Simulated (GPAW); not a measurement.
# Mg: how losses change with momentum transfer

Magnesium (Mg), hexagonal, space group P6₃/mmc (No. 194); a = 3.209 Å and c = 5.210 Å. GPAW computed the loss function with PBE in the random-phase approximation, with local fields, on 18 × 18 × 9 k-points and with Lorentzian lines of 0.40 eV full width. Each curve belongs to one momentum that the fast electron hands over, and is widened by a Gaussian of 0.8 eV, much as a spectrometer would do.

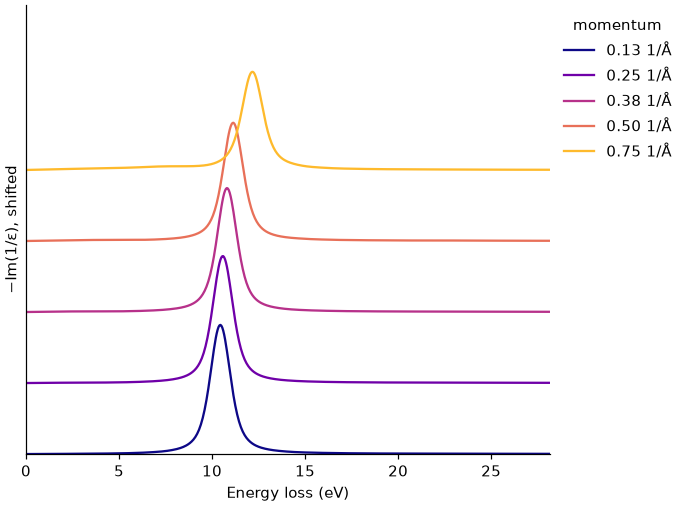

```
momentum (1/Å)  highest point (eV)  its height
          0.13                10.5        8.93
          0.25                10.6        8.77
          0.38                10.8        8.57
          0.50                11.2        8.17
          0.75                12.2        6.78
```

The highest point moves up with momentum, from 10.5 to 12.2 eV. Such a step can come from weight that passes from one maximum to another, rather than from one excitation that shifts. All momenta lie at a right angle to the main axis.

The run also holds a curve at 0.88 1/Å, not shown here.

Wall times in the study that this comes from, which may hold more runs than are used here (GPAW, PBE, Mg, 2 atoms, cutoff 500 eV), all on 1 thread of Arm Neoverse V1, shared host:

| run | k-mesh | local-field cutoff | wall time |
| --- | --- | --- | --- |
| SCF | 12×12×5 | – | 25 s |
| states at fixed density | 18×18×9 | – | 7.6 min |
| loss spectrum | 18×18×9 | 60 eV | 16 min |

Each time is that of one step. Some steps read the files of earlier runs, which need not all be listed here.
